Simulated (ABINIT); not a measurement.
## A GW run on HgS (Cinnabar) in ABINIT, with inputs changed

Aim: change inputs of a GW run on HgS (Cinnabar) and see what moves.

Main program and level: ABINIT 10.8.3; PBE and many-body steps on it, plane waves.

## (1) The starting structure

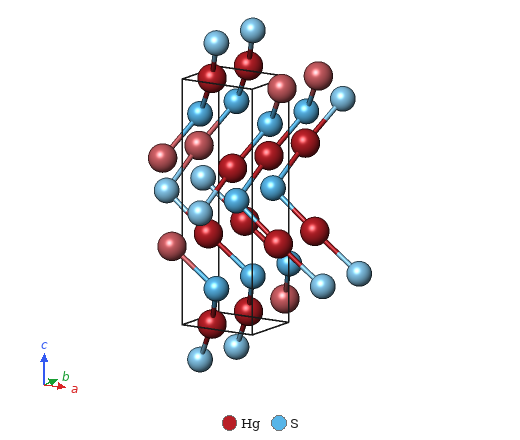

Start, viewed slightly off an axis; mercury red, sulfur blue. 1×2×1 cells are drawn. Some periodic images of atoms are drawn too.

Coordinates:

```cif
data_structure
_symmetry_space_group_name_H-M 'P 1'
_symmetry_Int_Tables_number 1
_cell_length_a 4.1450
_cell_length_b 4.1450
_cell_length_c 9.4960
_cell_angle_alpha 90.000
_cell_angle_beta 90.000
_cell_angle_gamma 120.000
_cell_volume 141.29
loop_
_atom_site_label
_atom_site_type_symbol
_atom_site_fract_x
_atom_site_fract_y
_atom_site_fract_z
_atom_site_occupancy
Hg1 Hg 0.71980 0.00000 0.66667 1
Hg2 Hg 0.00000 0.71980 0.33333 1
Hg3 Hg 0.28020 0.28020 0.00000 1
S4 S 0.48890 0.00000 0.16667 1
S5 S 0.00000 0.48890 0.83333 1
S6 S 0.51110 0.51110 0.50000 1
```

The cell and positions come from the Crystallography Open Database and are kept as given unless a step says otherwise. Spin-orbit coupling is left out unless a step names it.

## (2) Screening, 3×3×2 mesh, 126 bands, screening to 108.8 eV

This step: ABINIT 10.8.3; RPA screening on PBE, plane waves, norm-conserving pseudopotentials.

The RPA dielectric matrix is built and inverted for each q.

run.abi reads:

```
acell 3*1.0 Angstrom
rprim 
  4.145000000008 -0.000000000002 0.000000000000
  -2.072500000002 3.589675298694 0.000000000000
  0.000000000000 0.000000000000 9.496000000000
ntypat 2
znucl 80 16
natom 6
typat 1 1 1 2 2 2
xred 
  0.719800000000 0.000000000000 0.666666666667
  0.000000000000 0.719800000000 0.333333333333
  0.280200000000 0.280200000000 0.000000000000
  0.488900000000 0.000000000000 0.166666666667
  0.000000000000 0.488900000000 0.833333333333
  0.511100000000 0.511100000000 0.500000000000
pp_dirpath "pseudos"
pseudos "Hg.upf, S.upf"
ecut 29
ngkpt 3 3 2
nshiftk 1
shiftk 0 0 0
kptopt 1
chksymbreak 0
istwfk *1
occopt 1
irdwfk 1
optdriver 3
nband 126
ecuteps 4
inclvkb 2
awtr 1
symchi 1
indata_prefix "in"
outdata_prefix "out"
tmpdata_prefix "tmp"
```

On the command line:

```sh
OMP_NUM_THREADS=1 mpirun -n 8 abinit run.abi > log
```

The program printed:

```text
.Version 10.8.3 of ABINIT. v10.8.2 released Aug 2026.

 Symmetries : space group P3_2 2 1 (#154); Bravais hP (primitive hexag.)
[... echo of the input left out ...]
== DATASET  1 ==================================================================
-   mpi_nproc: 8, omp_nthreads: 1 (-1 if OMP is not activated)

--- !DatasetInfo
iteration_state: {dtset: 1, }
dimensions: {natom: 6, nkpt: 6, mband: 126, nsppol: 1, nspinor: 1, nspden: 1, mpw: 7195, }
cutoff_energies: {ecut:  29.0, pawecutdg:  -1.0, }
electrons: {nelect:   7.80000000E+01, charge:   0.00000000E+00, occopt:   1.00000000E+00, tsmear:   1.00000000E-02, }

 SCREENING: Calculation of the susceptibility and dielectric matrices

 Based on a program developped by R.W. Godby, V. Olevano, G. Onida, and L. Reining.
 Incorporated in ABINIT by V. Olevano, G.-M. Rignanese, and M. Torrent.
.Using double precision arithmetic ; gwpc =  8

[... cell and pseudopotentials left out ...]
--------------------------------------------------------------------------------

 ==== K-mesh for the wavefunctions ====
 Number of points in the irreducible wedge :     6
[... list of points left out ...]
 Together with  6 symmetry operations and time-reversal symmetry
 yields    18 points in the full Brillouin Zone.

 ==== Q-mesh for the screening function ====
 Number of points in the irreducible wedge :     6
[... list of points left out ...]
 Together with  6 symmetry operations and time-reversal symmetry
 yields    18 points in the full Brillouin Zone.

 setmesh: FFT mesh size selected  =    24x   24x   60
          total number of points  =        34560

 vcoul_init : cutoff-mode = AUXILIARY_FUNCTION
 q-points for optical limit:   1
     1)      0.000010    0.000020    0.000030

- screening: taking advantage of time-reversal symmetry
- Maximum band index for partially occupied states nbvw = 39
- Remaining bands to be divided among processors   nbcw = 87
- Number of bands treated by each node ~10

 Number of electrons calculated from density =   78.0000; Expected =   78.0000
 average of density, n =  0.081805
 r_s =    1.4290
 omega_plasma =   27.5895 [eV]

 calculating chi0 at frequencies [eV] :
  1    0.000000E+00    0.000000E+00
  2    0.000000E+00    2.758954E+01

--------------------------------------------------------------------------------
  q-point number  1        q = ( 0.000000, 0.000000, 0.000000) [r.l.u.]
--------------------------------------------------------------------------------
[... chi0 elements left out ...]
 For q-point:  0.000010 0.000020 0.000030
  dielectric constant =   8.5047
  dielectric constant without local fields =   9.8469

  Average fulfillment of the sum rule on Im[epsilon] for q-point    1 :     50.27  [%]
[... wings left out ...]
  q-point number  2        q = ( 0.333333, 0.000000, 0.000000) [r.l.u.]
--------------------------------------------------------------------------------
[... chi0 elements left out ...]
  Average fulfillment of the sum rule on Im[epsilon] for q-point    2 :     51.72  [%]

 [... 4 further q-points ...]
```

The job ended after 45 s (8 MPI ranks of Arm Neoverse V1, shared host; peak memory 2.7 GiB).

This step gave:

| Item | Value |
| --- | --- |
| ε∞ with local fields, on this mesh, along the program's q direction | 8.505 |
| the same without local fields | 9.847 |
| plasma frequency | 27.59 eV |
| plane waves in the screening matrix | 389 |

Local fields lower ε∞ by 14 %. On a Γ-centred mesh this coarse the value itself is usually too large, while a short band sum pulls it down.

## (3) Base

The self-energy is evaluated for the states that the input lists, and the levels follow from it, in one-shot runs by the linearised quasiparticle equation.

This step: G0W0 on PBE, plane waves, norm-conserving pseudopotentials.

run.abi, as its differences from that of step 2:

```diff
@@ -27,8 +27,15 @@
 irdwfk 1
-optdriver 3
+optdriver 4
 nband 126
+gwcalctyp 0
+ecutsigx 29
+symsigma 1
+nkptgw 1
+kptgw 
+  0.0000000000 0.0000000000 0.0000000000
+bdgw 
+  38 42
 ecuteps 4
-inclvkb 2
-awtr 1
-symchi 1
+irdscr 1
+ppmodel 1
 indata_prefix "in"
```

The program printed:

```text
.Version 10.8.3 of ABINIT. v10.8.2 released Aug 2026.

 Symmetries : space group P3_2 2 1 (#154); Bravais hP (primitive hexag.)
[... echo of the input left out ...]
== DATASET  1 ==================================================================
-   mpi_nproc: 8, omp_nthreads: 1 (-1 if OMP is not activated)

--- !DatasetInfo
iteration_state: {dtset: 1, }
dimensions: {natom: 6, nkpt: 6, mband: 126, nsppol: 1, nspinor: 1, nspden: 1, mpw: 7195, }
cutoff_energies: {ecut:  29.0, pawecutdg:  -1.0, }
electrons: {nelect:   7.80000000E+01, charge:   0.00000000E+00, occopt:   1.00000000E+00, tsmear:   1.00000000E-02, }

 SIGMA: Calculation of the GW corrections

 Based on a program developped by R.W. Godby, V. Olevano, G. Onida, and L. Reining.
 Incorporated in ABINIT by V. Olevano, G.-M. Rignanese, and M. Torrent.
.Using double precision arithmetic ; gwpc =  8

[... cell and pseudopotentials left out ...]
--------------------------------------------------------------------------------

 ==== K-mesh for the wavefunctions ====
 Number of points in the irreducible wedge :     6
[... list of points left out ...]
 Together with  6 symmetry operations and time-reversal symmetry
 yields    18 points in the full Brillouin Zone.

 ==== Q-mesh for screening function ====
 Number of points in the irreducible wedge :     6
[... list of points left out ...]
 Together with  6 symmetry operations and time-reversal symmetry
 yields    18 points in the full Brillouin Zone.

 vcoul_init : cutoff-mode = AUXILIARY_FUNCTION
 q-points for optical limit:   1
     1)      0.000010    0.000020    0.000030
 setmesh: FFT mesh size selected  =    36x   36x   90
          total number of points  =       116640

 Number of electrons calculated from density =   78.0000; Expected =   78.0000
 average of density, n =  0.081805
 r_s =    1.4290
 omega_plasma =   27.5895 [eV]

 === KS Band Gaps ===
  >>>> For spin  1
   Minimum direct gap =   1.4408 [eV], located at k-point      :   0.0000  0.0000  0.0000
   Fundamental gap    =   1.4408 [eV], Top of valence bands at :   0.0000  0.0000  0.0000
                                       Bottom of conduction at :   0.0000  0.0000  0.0000
 SIGMA fundamental parameters:
 PLASMON POLE MODEL  1
 number of plane-waves for SigmaX                 7195
 number of plane-waves for SigmaC and W            389
 number of plane-waves for wavefunctions          7195
 number of bands                                   126
 number of independent spin polarizations            1
 number of spinorial components                      1
 number of k-points in IBZ                           6
 number of q-points in IBZ                           6
 number of symmetry operations                       6
 number of k-points in BZ                           18
 number of q-points in BZ                           18
 number of frequencies for dSigma/dE                 9
 frequency step for dSigma/dE [eV]                0.25
 number of omega for Sigma on real axis              0
 max omega for Sigma on real axis  [eV]           0.00
 zcut for avoiding poles [eV]                     0.10

 EPSILON^-1 parameters (SCR file):
 dimension of the eps^-1 matrix on file            389
 dimension of the eps^-1 matrix used               389
 number of plane-waves for wavefunctions          7195
 number of bands                                   126
 number of q-points in IBZ                           6
 number of frequencies                               2
 number of real frequencies                          1
 number of imag frequencies                          1

 matrix elements of self-energy operator (all in [eV])

 Perturbative Calculation

--- !SelfEnergy_ee
iteration_state: {dtset: 1, }
kpoint     : [   0.000,    0.000,    0.000, ]
spin       : 1
KS_gap     :    1.441
QP_gap     :    2.296
Delta_QP_KS:    0.855
data: !SigmaeeData |
     Band     E0 <VxcDFT>   SigX SigC(E0)      Z dSigC/dE  Sig(E)    E-E0       E
       38   5.528 -14.925 -17.528   2.641   0.789  -0.268 -14.895   0.030   5.558
       39   5.528 -14.925 -17.528   2.641   0.789  -0.268 -14.895   0.030   5.558
       40   6.969 -14.971 -11.802  -2.072   0.807  -0.239 -14.086   0.885   7.854
       41   8.914 -11.785  -7.668  -3.171   0.819  -0.221 -11.010   0.775   9.689
       42   8.914 -11.785  -7.668  -3.171   0.819  -0.221 -11.010   0.775   9.689

== END DATASET(S) ==============================================================
================================================================================

 -outvars: echo values of variables after computation  --------
           etotal      0.0000000000E+00
            nband         126
             nkpt           6
          spgroup         154
 [... the other variables as echoed above ...]

 Calculation completed.
```

Wall time 7.5 s (8 MPI ranks); peak memory 1.8 GiB.

Numbers from this step:

```
G0W0 gap on the points computed              : 2.296 eV
starting gap on the mesh                     : 1.441 eV
k of the valence top                         : 0, 0, 0
k of the conduction bottom                   : 0, 0, 0
Z at the valence top                         : 0.789
Z at the conduction bottom                   : 0.807
least direct G0W0 gap on the computed points : 2.296 eV
```

The gap on the mesh goes from 1.44 eV to 2.30 eV, a correction of +0.86 eV.

## (4) Broadening of the poles

run.abi, as its differences from that of step 3:

```diff
@@ -40,2 +40,3 @@
 ppmodel 1
+zcut 1.0 eV
 indata_prefix "in"
```

The program printed:

```text
.Version 10.8.3 of ABINIT. v10.8.2 released Aug 2026.

 Symmetries : space group P3_2 2 1 (#154); Bravais hP (primitive hexag.)
[... echo of the input left out ...]
== DATASET  1 ==================================================================
-   mpi_nproc: 8, omp_nthreads: 1 (-1 if OMP is not activated)

--- !DatasetInfo
iteration_state: {dtset: 1, }
dimensions: {natom: 6, nkpt: 6, mband: 126, nsppol: 1, nspinor: 1, nspden: 1, mpw: 7195, }
cutoff_energies: {ecut:  29.0, pawecutdg:  -1.0, }
electrons: {nelect:   7.80000000E+01, charge:   0.00000000E+00, occopt:   1.00000000E+00, tsmear:   1.00000000E-02, }

 SIGMA: Calculation of the GW corrections

 Based on a program developped by R.W. Godby, V. Olevano, G. Onida, and L. Reining.
 Incorporated in ABINIT by V. Olevano, G.-M. Rignanese, and M. Torrent.
.Using double precision arithmetic ; gwpc =  8

[... cell and pseudopotentials left out ...]
--------------------------------------------------------------------------------

 ==== K-mesh for the wavefunctions ====
 Number of points in the irreducible wedge :     6
[... list of points left out ...]
 Together with  6 symmetry operations and time-reversal symmetry
 yields    18 points in the full Brillouin Zone.

 ==== Q-mesh for screening function ====
 Number of points in the irreducible wedge :     6
[... list of points left out ...]
 Together with  6 symmetry operations and time-reversal symmetry
 yields    18 points in the full Brillouin Zone.

 vcoul_init : cutoff-mode = AUXILIARY_FUNCTION
 q-points for optical limit:   1
     1)      0.000010    0.000020    0.000030
 setmesh: FFT mesh size selected  =    36x   36x   90
          total number of points  =       116640

 Number of electrons calculated from density =   78.0000; Expected =   78.0000
[...]
number of q-points in IBZ                           6
 number of symmetry operations                       6
 number of k-points in BZ                           18
 number of q-points in BZ                           18
 number of frequencies for dSigma/dE                 9
 frequency step for dSigma/dE [eV]                0.25
 number of omega for Sigma on real axis              0
 max omega for Sigma on real axis  [eV]           0.00
 zcut for avoiding poles [eV]                     1.00

 EPSILON^-1 parameters (SCR file):
 dimension of the eps^-1 matrix on file            389
 dimension of the eps^-1 matrix used               389
 number of plane-waves for wavefunctions          7195
 number of bands                                   126
 number of q-points in IBZ                           6
 number of frequencies                               2
 number of real frequencies                          1
 number of imag frequencies                          1

 matrix elements of self-energy operator (all in [eV])

 Perturbative Calculation

--- !SelfEnergy_ee
iteration_state: {dtset: 1, }
kpoint     : [   0.000,    0.000,    0.000, ]
spin       : 1
KS_gap     :    1.441
QP_gap     :    2.296
Delta_QP_KS:    0.855
data: !SigmaeeData |
     Band     E0 <VxcDFT>   SigX SigC(E0)      Z dSigC/dE  Sig(E)    E-E0       E
       38   5.528 -14.925 -17.528   2.641   0.789  -0.268 -14.895   0.030   5.558
       39   5.528 -14.925 -17.528   2.641   0.789  -0.268 -14.895   0.030   5.558
       40   6.969 -14.971 -11.802  -2.072   0.807  -0.239 -14.086   0.885   7.854
       41   8.914 -11.785  -7.668  -3.171   0.819  -0.221 -11.010   0.775   9.689
       42   8.914 -11.785  -7.668  -3.171   0.819  -0.221 -11.010   0.775   9.689

== END DATASET(S) ==============================================================
================================================================================

 -outvars: echo values of variables after computation  --------
           etotal      0.0000000000E+00
            nband         126
             nkpt           6
          spgroup         154
 [... the other variables as echoed above ...]

 Calculation completed.
```

It took 7 s on 8 MPI ranks; peak memory 1.8 GiB.

Numbers from this step:

- G0W0 gap on the points computed: 2.296 eV
- starting gap on the mesh: 1.441 eV
- k of the valence top: 0, 0, 0
- k of the conduction bottom: 0, 0, 0
- Z at the valence top: 0.789
- Z at the conduction bottom: 0.807
- least direct G0W0 gap on the computed points: 2.296 eV

Against G0W0 in ABINIT (3×3×2 mesh, 126 bands, screening to 108.8 eV, Godby-Needs plasmon pole), the gap moves by +0.000 eV.

## (5) Exchange cutoff

run.abi, as its differences from that of step 4:

```diff
@@ -30,3 +30,3 @@
 gwcalctyp 0
-ecutsigx 29
+ecutsigx 58
 symsigma 1
@@ -40,3 +40,2 @@
 ppmodel 1
-zcut 1.0 eV
 indata_prefix "in"
```

The program printed:

```text
.Version 10.8.3 of ABINIT. v10.8.2 released Aug 2026.

 Symmetries : space group P3_2 2 1 (#154); Bravais hP (primitive hexag.)
[... echo of the input left out ...]
== DATASET  1 ==================================================================
-   mpi_nproc: 8, omp_nthreads: 1 (-1 if OMP is not activated)

--- !DatasetInfo
iteration_state: {dtset: 1, }
dimensions: {natom: 6, nkpt: 6, mband: 126, nsppol: 1, nspinor: 1, nspden: 1, mpw: 7195, }
cutoff_energies: {ecut:  29.0, pawecutdg:  -1.0, }
electrons: {nelect:   7.80000000E+01, charge:   0.00000000E+00, occopt:   1.00000000E+00, tsmear:   1.00000000E-02, }

 SIGMA: Calculation of the GW corrections

 Based on a program developped by R.W. Godby, V. Olevano, G. Onida, and L. Reining.
 Incorporated in ABINIT by V. Olevano, G.-M. Rignanese, and M. Torrent.
.Using double precision arithmetic ; gwpc =  8

[... cell and pseudopotentials left out ...]
--------------------------------------------------------------------------------

 ==== K-mesh for the wavefunctions ====
 Number of points in the irreducible wedge :     6
[... list of points left out ...]
 Together with  6 symmetry operations and time-reversal symmetry
 yields    18 points in the full Brillouin Zone.

 ==== Q-mesh for screening function ====
 Number of points in the irreducible wedge :     6
[... list of points left out ...]
 Together with  6 symmetry operations and time-reversal symmetry
 yields    18 points in the full Brillouin Zone.

 vcoul_init : cutoff-mode = AUXILIARY_FUNCTION
 q-points for optical limit:   1
     1)      0.000010    0.000020    0.000030
 setmesh: FFT mesh size selected  =    40x   40x  108
          total number of points  =       172800

 Number of electrons calculated from density =   78.0000; Expected =   78.0000
[...]
number of q-points in IBZ                           6
 number of symmetry operations                       6
 number of k-points in BZ                           18
 number of q-points in BZ                           18
 number of frequencies for dSigma/dE                 9
 frequency step for dSigma/dE [eV]                0.25
 number of omega for Sigma on real axis              0
 max omega for Sigma on real axis  [eV]           0.00
 zcut for avoiding poles [eV]                     0.10

 EPSILON^-1 parameters (SCR file):
 dimension of the eps^-1 matrix on file            389
 dimension of the eps^-1 matrix used               389
 number of plane-waves for wavefunctions          7195
 number of bands                                   126
 number of q-points in IBZ                           6
 number of frequencies                               2
 number of real frequencies                          1
 number of imag frequencies                          1

 matrix elements of self-energy operator (all in [eV])

 Perturbative Calculation

--- !SelfEnergy_ee
iteration_state: {dtset: 1, }
kpoint     : [   0.000,    0.000,    0.000, ]
spin       : 1
KS_gap     :    1.441
QP_gap     :    2.295
Delta_QP_KS:    0.854
data: !SigmaeeData |
     Band     E0 <VxcDFT>   SigX SigC(E0)      Z dSigC/dE  Sig(E)    E-E0       E
       38   5.528 -14.925 -17.530   2.641   0.789  -0.268 -14.897   0.029   5.557
       39   5.528 -14.925 -17.530   2.641   0.789  -0.268 -14.897   0.029   5.557
       40   6.969 -14.971 -11.805  -2.072   0.807  -0.239 -14.088   0.883   7.852
       41   8.914 -11.785  -7.669  -3.171   0.819  -0.221 -11.011   0.774   9.687
       42   8.914 -11.785  -7.669  -3.171   0.819  -0.221 -11.011   0.774   9.687

== END DATASET(S) ==============================================================
================================================================================

 -outvars: echo values of variables after computation  --------
           etotal      0.0000000000E+00
            nband         126
             nkpt           6
          spgroup         154
 [... the other variables as echoed above ...]

 Calculation completed.
```

Run time: 7.4 s. Hardware: 8 MPI ranks; peak memory 1.7 GiB; 58 s of CPU time.

Numbers from this step:

* G0W0 gap on the points computed: 2.295 eV
* starting gap on the mesh: 1.441 eV
* k of the valence top: 0, 0, 0
* k of the conduction bottom: 0, 0, 0
* Z at the valence top: 0.789
* Z at the conduction bottom: 0.807
* least direct G0W0 gap on the computed points: 2.295 eV

[end of part 1 of 2]

[Paths, hosts, dates, memory and timing lines, banners, echoed tables and standing remarks are left out of the program output.]

[Logs are printed without paths, hosts, clocks, repeated set-up lines and the standing remarks that a program may print on its own settings, such as how far it seeks lower states.]

[Runs of the session that timed out or met a known fault of the program may be left out.]

[Hosts, paths, dates, database ids (printed as entryN), source tags and the programs' standing remarks are cut or masked in the printed files.]

[G0W0 gaps are taken among the corrected bands and points alone; a level outside them can change the order at an edge.]

[Where the unnamed code stands beside ABINIT at settings called matched, ABINIT's density can come from a denser mesh and the files from another edition; pairs whose starting gaps differed by over 0.03 eV were left out, so agreement reads better than it is.]
